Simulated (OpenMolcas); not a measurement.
# B98/ANO-RCC-VDZ (DKH2, Cholesky decomposition, electric field -0.01 a.u., field axis z) run of SiI2 (SMILES I[Si]I)

What is the energy difference between two shapes of SiI2 at B98/ANO-RCC-VDZ (DKH2, Cholesky decomposition, electric field -0.01 a.u., field axis z)? 

Program for the calculation: OpenMolcas 26.06.

4 further runs of the same task are left out: 4 set aside as unsound or not needed.

**1. The molecule**

SiI2 has 3 atoms, charge 0, and is taken as a singlet. SMILES: `I[Si]I`. The shape is that of a GFN2-xTB optimisation.

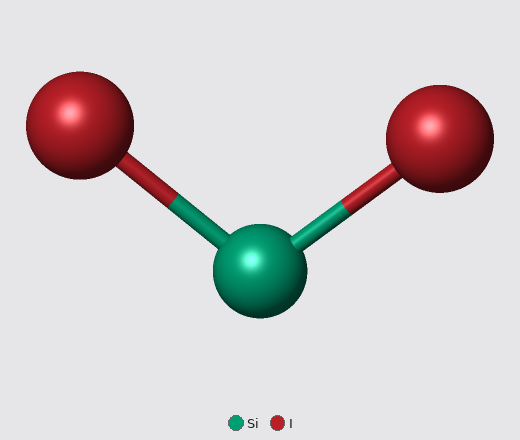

The structure, seen from a chosen angle (silicon teal, iodine red).

**2. The energy at B98/ANO-RCC-VDZ (DKH2, Cholesky decomposition, electric field -0.01 a.u., field axis z)**

Contents of job.input:

```
>>> EXPORT MOLCAS_PRINT=2

&GATEWAY
  Coord
  3
  angstrom
  Si       0.004770      -0.007010      -1.041730
  I        1.948150      -0.019880       0.530980
  I       -1.952920       0.026890       0.510750
  Basis=ANO-RCC-VDZ
  Group=NoSym

&SEWARD
  High

&FFPT
  Dipole
  Z 0.01

&SCF
  KSDFT=HYB_GGA_XC_SB98_2C
  PrOrbitals=1 1
```

Launch:

```console
$ export MOLCAS_MEM=1860
$ pymolcas job.input > job.log
```

What it wrote:

```text
--- Start Module: gateway ---

                                              &GATEWAY

                       available to each process: 1.9 GB of memory, 1 thread

++    Symmetry information:
      ---------------------

                    Character Table for C1

                             E
                    a        1  x, y, xy, Rz, z, xz, Ry, yz, Rx, I
--

++    Basis set information:
      ----------------------

      Basis set label: SI.ANO-RCC...4S3P.

      Electronic valence basis set:
      ------------------
      Associated Effective Charge  14.000000 au
      Associated Actual Charge     14.000000 au
      Nuclear Model: Point charge

      Shell  nPrim  nBasis  Cartesian Spherical Contaminant
         s      17       4        X
         p      12       3        X

      Basis set label: I.ANO-RCC...6S5P2D.

      Electronic valence basis set:
      ------------------
      Associated Effective Charge  53.000000 au
      Associated Actual Charge     53.000000 au
      Nuclear Model: Point charge

      Shell  nPrim  nBasis  Cartesian Spherical Contaminant
         s      22       6        X
         p      19       5        X
         d      13       2                 X
--

++    Molecular structure info:
      -------------------------

                    ************************************************
                    **** Cartesian Coordinates / bohr, angstrom ****
                    ************************************************

     Center  Label                x              y              z                     x              y              z
        1      SI1              0.009014      -0.013247      -1.968584              0.004770      -0.007010      -1.041730
        2      I2               3.681470      -0.037568       1.003407              1.948150      -0.019880       0.530980
        3      I3              -3.690484       0.050815       0.965178             -1.952920       0.026890       0.510750

                    ***************************************
                    *    InterNuclear Distances / bohr    *
                    ***************************************

               1 SI1           2 I2            3 I3
    1 SI1      0.000000
    2 I2       4.724432        0.000000
    3 I3       4.722007        7.372583        0.000000

                    *******************************************
                    *    InterNuclear Distances / angstrom    *
                    *******************************************

               1 SI1           2 I2            3 I3
    1 SI1      0.000000
    2 I2       2.500062        0.000000
    3 I3       2.498778        3.901403        0.000000
--

            Nuclear Potential Energy            695.19873571 au

--- Stop Module: gateway /rc=_RC_ALL_IS_WELL_ ---

--- Start Module: seward ---

                                              &SEWARD

                       available to each process: 1.9 GB of memory, 1 thread

               SEWARD will generate:
                  Multipole Moment integrals up to order  2
                  Kinetic Energy integrals
                  Nuclear Attraction integrals (point charge)
                  One-Electron Hamiltonian integrals
                  Velocity integrals
                  Relativistic Douglas-Kroll-Hess integrals:
                    - Parametrization         : EXP
                    - DKH order of Hamiltonian: 2
                    - DKH order of Properties : 0
                         - multipole moment operators
                         - electric potential operators
                         - contact operators
                  Orbital angular momentum around ( -0.0032   0.0047   0.6911 )
                  Velocity quadrupole around ( -0.0032   0.0047   0.6911 )
                  Atomic mean-field integrals
                  Cholesky decomposed two-electron repulsion integrals
                   - CD Threshold:   1.00E-08

                   Integrals are discarded if absolute value <: 1.00E-40
                   Integral cutoff threshold is set to       <: 1.00E-40

            Nuclear Potential Energy            695.19873571 au

      Basis set specifications :
      Symmetry species         a
      Basis functions           75

--- Stop Module: seward /rc=_RC_ALL_IS_WELL_ ---
--- Module seward spent 28 seconds ---

--- Start Module: ffpt ---

                                               &FFPT

                       available to each process: 1.9 GB of memory, 1 thread

      Header of the ONEINT file:
      --------------------------

      Cartesian coordinates in angstrom:
      -----------------------------------------------------
      No.  Label        X            Y            Z
      -----------------------------------------------------
       1   SI1        0.00477000  -0.00701000  -1.04173000
       2   I2         1.94815000  -0.01988000   0.53098000
       3   I3        -1.95292000   0.02689000   0.51075000
      -----------------------------------------------------
      Nuclear repulsion energy =  695.19873571

      The following tasks will be executed:
      -------------------------------------

      FFPT    DIPO    COMP    COMP0   Z= 0.010000

--- Stop Module: ffpt /rc=_RC_ALL_IS_WELL_ ---

--- Start Module: scf ---

                                                &SCF

                       available to each process: 1.9 GB of memory, 1 thread

++    Input section:
      --------------

      Header of the integral files:

      Cartesian coordinates in angstrom:
      -----------------------------------------------------
      No.  Label        X            Y            Z
      -----------------------------------------------------
       1   SI1        0.00477000  -0.00701000  -1.04173000
       2   I2         1.94815000  -0.01988000   0.53098000
       3   I3        -1.95292000   0.02689000   0.51075000
      -----------------------------------------------------
      Nuclear repulsion energy =  695.13714230
--

++    Orbital specifications:
      -----------------------

      Symmetry species               1
                                     a
      Frozen orbitals                0
      Occupied orbitals             60
      Secondary orbitals            15
      Deleted orbitals               0
      Total number of orbitals      75
      Number of basis functions     75
--

      Molecular charge                           0.000

      Numerical integration parameters
      --------------------------------
      Radial quadrature type:                         MHL
      Size of radial grid:                            75
      Lebedev angular grid:                           29
      Angular grid pruned with the crowding factor:  3.00E+00
                                 and fading factor:  6.00E+00
      Screening threshold for integral computation:   1.00E-11
      Radial quadrature accuracy:                     1.00E-25
      Maximum batch size:                             128
      AO values are stored on disk
      The same grid will be used for all iterations.

      DFT functional specifications
      -----------------------------
      Using Libxc version: 6.2.2
      Please cite the following reference:
      S. Lehtola, C. Steigemann, M. J.T. Oliveira, and M. A.L. Marques.,  SoftwareX 7, 1–5 (2018) doi:10.1016/j.softx.2017.11.002

      * SB98 (2c)

++    Optimization specifications:
      ----------------------------

      SCF Algorithm: LK-Cholesky
      LK screening threshold:                     4.50E-02
      Local-Exchange (LK) algorithm.
       - the density matrix is decomposed
      The actual AO density is used
      Number of density matrices in core                 5
      Maximum number of NDDO SCF iterations            400
      Maximum number of HF SCF iterations              400
      Threshold for SCF energy change             1.00E-09
      Threshold for density matrix                1.00E-04
      Threshold for Fock matrix                   1.50E-04
      Threshold for linear dependence             1.00E-09
      Threshold at which DIIS is turned on        1.50E-01
      Maximum depth in the DIIS procedure                5
      Maximum depth in the BFGS Hessian update          30
      Threshold at which QNR/C2DIIS is turned on  7.50E-02
      Threshold for Norm(delta) (QNR/C2DIIS)      1.00E-03
      All orbitals punched on: SCFORB
--

      Input vectors read from INPORB
      Orbital file label: *Guess orbitals

++ Convergence information
                                   [...]      iterations: Energy and convergence statistics

Iter     Tot. [...]      One-elec.       Two-elec.     Energy      Max Dij or  Max Fij      DNorm      TNorm      AccCon     Time
         Energy          Energy          Energy        Change      Delta Norm                                                in Sec.

 The total and one-electron energies are shifted by a value of     14000. a.u.

   1  -518.051490284 -7591.388089052  6378.199456465   0.00E+00    4.36E-01*   9.16E-02*    1.56E+01   9.67E+02   None         0.
   2  -518.121292113 -7608.153333406  6394.894898991  -6.98E-02*   2.80E-01*   3.58E-02*    1.57E+01   9.68E+02   EDIIS        0.
   3  -518.101701696 -7592.691417398  6379.452573399   1.96E-02*   6.65E-02*   2.02E-02*    1.57E+01   9.67E+02   EDIIS        0.
   4  -518.139431576 -7599.107549522  6385.830975642  -3.77E-02*   2.90E-02*   6.21E-03*    1.57E+01   9.68E+02   c2DIIS       0.
   5  -518.139685723 -7600.846345588  6387.569517562  -2.54E-04*   2.66E-02*   3.87E-03*    1.57E+01   9.68E+02   QNRc2DIIS    0.
   6  -518.139557960 -7600.683969311  6387.407269048   1.28E-04*   1.59E-02*   5.75E-03*    1.57E+01   9.68E+02   QNRc2DIIS    0.
   7  -518.139883107 -7600.290766106  6387.013740696  -3.25E-04*   2.14E-03*   7.53E-04*    1.57E+01   9.68E+02   QNRc2DIIS    0.
   8  -518.139891793 -7600.506534105  6387.229500008  -8.69E-06*   6.73E-05    2.00E-05     1.57E+01   9.68E+02   QNRc2DIIS    0.
   9  -518.139891800 -7600.502933593  6387.225899490  -6.59E-09*   2.32E-05    3.42E-06     1.57E+01   9.68E+02   QNRc2DIIS    0.
  10  -518.139891800 -7600.502711441  6387.225677338  -1.02E-10    1.01E-05    2.77E-06     1.57E+01   9.68E+02   QNRc2DIIS    0.

       Convergence after  10 Iterations
--

 *****************************************************************************************************************************
 *                                             SCF/KS-DFT Program, Final results                                             *
 *                                                       Final Results                                                       *
 *****************************************************************************************************************************

::    Total KS-DFT energy                          -14518.1398917999
      One-electron energy                          -21600.5027114407
      Two-electron energy                            6387.2256773376
      Nuclear repulsion energy                        695.1371423032
      Kinetic energy (interpolated)                 17007.8873131124
      Virial theorem                                    0.8536121874
      Total spin, S(S+1)                                0.0000000000
      Total spin, S                                     0.0000000000
      Max non-diagonal density matrix element           0.0000128246
      Max non-diagonal Fock matrix element              0.0000015973

      All orbitals with orbital energies smaller than  E(LUMO)+0.5 are printed

++    Molecular orbitals:
      -------------------

      Title: RKS-DFT orbitals

      Molecular orbitals for symmetry species 1: a

          Some orbital energies have been scaled by powers of 10, the power is written right after the orbital index

          Orbital            1 (1)     2 (1)     3         4         5         6         7         8         9        10
          Energy         -121.2062 -121.2062 -188.1900 -188.1900 -169.0789 -169.0789 -169.0783 -169.0783 -169.0779 -169.0778
          Occ. No.          2.0000    2.0000    2.0000    2.0000    2.0000    2.0000    2.0000    2.0000    2.0000    2.0000

          Orbital           11        12        13        14        15        16        17        18        19        20
          Energy          -66.4157  -38.3286  -38.3285  -32.0793  -32.0793  -32.0769  -32.0769  -32.0757  -32.0756  -22.6353
          Occ. No.          2.0000    2.0000    2.0000    2.0000    2.0000    2.0000    2.0000    2.0000    2.0000    2.0000

          Orbital           21        22        23        24        25        26        27        28        29        30
          Energy          -22.6352  -22.6349  -22.6349  -22.6340  -22.6340  -22.6324  -22.6324  -22.6323  -22.6322   -6.8565
          Occ. No.          2.0000    2.0000    2.0000    2.0000    2.0000    2.0000    2.0000    2.0000    2.0000    2.0000

          Orbital           31        32        33        34        35        36        37        38        39        40
          Energy           -6.8564   -5.4247   -4.8759   -4.8759   -4.8678   -4.8678   -4.8645   -4.8645   -3.7457   -3.7443
          Occ. No.          2.0000    2.0000    2.0000    2.0000    2.0000    2.0000    2.0000    2.0000    2.0000    2.0000

          Orbital           41        42        43        44        45        46        47        48        49        50
          Energy           -3.7419   -1.9433   -1.9432   -1.9408   -1.9407   -1.9380   -1.9380   -1.9306   -1.9306   -1.9304
          Occ. No.          2.0000    2.0000    2.0000    2.0000    2.0000    2.0000    2.0000    2.0000    2.0000    2.0000

          Orbital           51        52        53        54        55        56        57        58        59        60
          Energy           -1.9304   -0.7408   -0.7117   -0.5038   -0.3602   -0.3220   -0.3190   -0.2900   -0.2756   -0.2609
          Occ. No.          2.0000    2.0000    2.0000    2.0000    2.0000    2.0000    2.0000    2.0000    2.0000    2.0000

          Orbital           61        62        63        64        65        66        67        68        69        70
          Energy           -0.1290   -0.0504   -0.0311    0.1470    0.2370    0.2475    0.2511    0.3337    0.3407    0.3620
          Occ. No.          0.0000    0.0000    0.0000    0.0000    0.0000    0.0000    0.0000    0.0000    0.0000    0.0000

          Orbital           71
          Energy            0.3621
          Occ. No.          0.0000

--

++    Molecular charges:
      ------------------

      Mulliken charges per centre and basis function type
      ---------------------------------------------------

                SI1     I2      I3
      1s       2.0000  2.0000  2.0000
      2s       1.9991  2.0000  2.0000
      2px      2.0000  2.0000  2.0000
      2pz      2.0000  2.0000  2.0000
      2py      1.9999  2.0000  2.0000
      3s       2.0084  2.0002  2.0002
      3px      0.5060  2.0000  2.0000
      3pz      0.6942  2.0000  2.0000
      3py      0.3484  2.0000  2.0000
      4s      -0.0159  2.0002  2.0002
      3d2+     0.0000  2.0000  2.0000
      3d1+     0.0000  2.0000  2.0000
      3d0      0.0000  2.0000  2.0000
      3d1-     0.0000  2.0000  2.0000
      3d2-     0.0000  2.0000  2.0000
      4px      0.0088  2.0000  2.0000
      4pz      0.0043  2.0000  2.0000
      4py     -0.0084  2.0000  2.0000
      5s       0.0000  1.9895  1.9896
      4d2+     0.0000  1.9999  1.9999
      4d1+     0.0000  1.9998  1.9998
      4d0      0.0000  2.0000  2.0000
      4d1-     0.0000  2.0000  2.0000
      4d2-     0.0000  2.0000  2.0000
      5px      0.0000  1.6428  1.6375
      5pz      0.0000  1.7900  1.7940
      5py      0.0000  1.8321  1.8313
      6s       0.0000 -0.0035 -0.0035
      6px      0.0000 -0.0115 -0.0116
      6pz      0.0000 -0.0093 -0.0091
      6py      0.0000 -0.0016 -0.0016
      Total   13.5448 53.2286 53.2266

      N-E      0.4552 -0.2286 -0.2266

      Total electronic charge=  120.000000

      Total            charge=   -0.000000
--

++    Static properties:
      ------------------

      LoProp Charges per center

                   SI1      I2       I3
      Nuclear     14.0000  53.0000  53.0000
      Electronic -13.7357 -53.1332 -53.1311

      Total        0.2643  -0.1332  -0.1311
--

++    Natural Bond Order analysis
      ---------------------------
      Based on LoProp computed density
      -------------------------------------------------------------------------------------
      Atom A       Atom B       Bond Order
      -------------------------------------------------------------------------------------
      NBO located      0.931 non-bonded electrons on atom SI1
      NBO located      0.998 non-bonded electrons on atom SI1
      NBO located      0.999 non-bonded electrons on atom SI1
      NBO located      1.000 non-bonded electrons on atom SI1
      NBO located      1.000 non-bonded electrons on atom SI1
      NBO located      0.999 non-bonded electrons on atom SI1
      NBO located      0.946 non-bonded electrons on atom I2
      NBO located      0.992 non-bonded electrons on atom I2
      NBO located      0.999 non-bonded electrons on atom I2
      NBO located      1.000 non-bonded electrons on atom I2
      NBO located      1.000 non-bonded electrons on atom I2
      NBO located      1.000 non-bonded electrons on atom I2
      NBO located      1.000 non-bonded electrons on atom I2
      NBO located      1.000 non-bonded electrons on atom I2
      NBO located      1.000 non-bonded electrons on atom I2
      NBO located      1.000 non-bonded electrons on atom I2
      NBO located      1.000 non-bonded electrons on atom I2
      NBO located      1.000 non-bonded electrons on atom I2
      NBO located      1.000 non-bonded electrons on atom I2
      NBO located      1.000 non-bonded electrons on atom I2
      NBO located      1.000 non-bonded electrons on atom I2
      NBO located      1.000 non-bonded electrons on atom I2
      NBO located      1.000 non-bonded electrons on atom I2
      NBO located      1.000 non-bonded electrons on atom I2
      NBO located      1.000 non-bonded electrons on atom I2
      NBO located      1.000 non-bonded electrons on atom I2
      NBO located      1.000 non-bonded electrons on atom I2
      NBO located      1.000 non-bonded electrons on atom I2
      NBO located      1.000 non-bonded electrons on atom I2
      NBO located      1.000 non-bonded electrons on atom I2
      NBO located      1.000 non-bonded electrons on atom I2
      NBO located      0.945 non-bonded electrons on atom I3
      NBO located      0.992 non-bonded electrons on atom I3
      NBO located      0.999 non-bonded electrons on atom I3
      NBO located      1.000 non-bonded electrons on atom I3
      NBO located      1.000 non-bonded electrons on atom I3
      NBO located      1.000 non-bonded electrons on atom I3
      NBO located      1.000 non-bonded electrons on atom I3
      NBO located      1.000 non-bonded electrons on atom I3
      NBO located      1.000 non-bonded electrons on atom I3
      NBO located      1.000 non-bonded electrons on atom I3
      NBO located      1.000 non-bonded electrons on atom I3
      NBO located      1.000 non-bonded electrons on atom I3
      NBO located      1.000 non-bonded electrons on atom I3
      NBO located      1.000 non-bonded electrons on atom I3
      NBO located      1.000 non-bonded electrons on atom I3
      NBO located      1.000 non-bonded electrons on atom I3
      NBO located      1.000 non-bonded electrons on atom I3
      NBO located      1.000 non-bonded electrons on atom I3
      NBO located      1.000 non-bonded electrons on atom I3
      NBO located      1.000 non-bonded electrons on atom I3
      NBO located      1.000 non-bonded electrons on atom I3
      NBO located      1.000 non-bonded electrons on atom I3
      NBO located      1.000 non-bonded electrons on atom I3
      NBO located      1.000 non-bonded electrons on atom I3
      NBO located      1.000 non-bonded electrons on atom I3
      The remaining    4.287 electrons are to be considered as diffuse
--

++    Molecular properties:
      ---------------------

      Charge (e):
                      =   -0.0000
      Dipole Moment (debye):
      Origin of the operator (angstrom)=   -0.0017    0.0025    0.3657
                   X= -7.4266E-03               Y= -1.5375E-02               Z= -3.0796E+00           Total=  3.0796E+00
      Quadrupole Moment (debye*angstrom):
      Origin of the operator (angstrom)=   -0.0017    0.0025    0.3657
                  XX= -7.7882E+01              XY=  1.1884E-01              XZ= -5.2903E-02              YY= -6.7972E+01
                  YZ= -2.0441E-03              ZZ= -6.7711E+01
      In traceless form (debye*angstrom)
                  XX= -1.0041E+01              XY=  1.7826E-01              XZ= -7.9354E-02              YY=  4.8245E+00
                  YZ= -3.0661E-03              ZZ=  5.2164E+00
--

--- Stop Module: scf /rc=_RC_ALL_IS_WELL_ ---
--- Module scf spent 4 seconds ---

.##################.
.# Happy landing! #.
.##################.

    Timing: Wall=33.48 User=29.79 System=3.68
```

Run time: 34 s. Hardware: 1 thread of Arm Neoverse V1, shared host; peak memory 0.21 GiB.

[end of part 1 of 2]
